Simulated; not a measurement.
# Relaxation around As on the Br site in Li₆MgBr₈

As on the Br site in Li₆MgBr₈, a crystal with space group Fm3̄m: charge state −1, in a supercell of 60 atoms whose total spin moment was set to 1 μB. The atoms were relaxed with PBEsol.

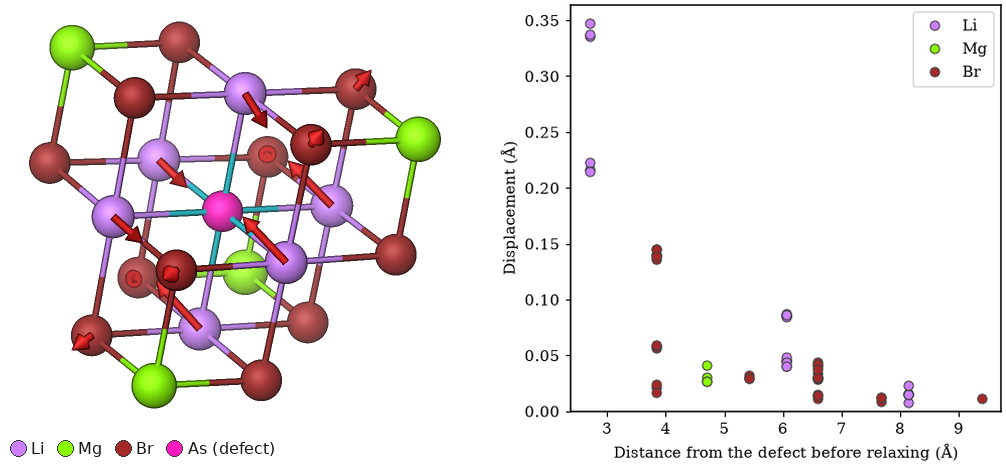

Left: the surroundings of the defect before relaxing, with arrows 4 times as long as the displacements. Right: how far each other atom moves.

The nearest neighbours of the As atom are six Li. Their distance from it shrinks from 2.71 to 2.55 Å on average. The largest displacement of another atom is 0.35 Å; beyond 5.4 Å, half the shortest distance between a defect and its periodic image, no atom moves by more than 0.09 Å.

Run time: 91 s on 4 threads of Intel Xeon Platinum 8259CL at 2.50GHz (Skylake/Cascade Lake), shared host (relaxation of atoms, PBEsol, spin-polarised, Li24Mg4AsBr31, 60 atoms, charge -1, k-mesh 1×1×1, cutoff 420 eV).
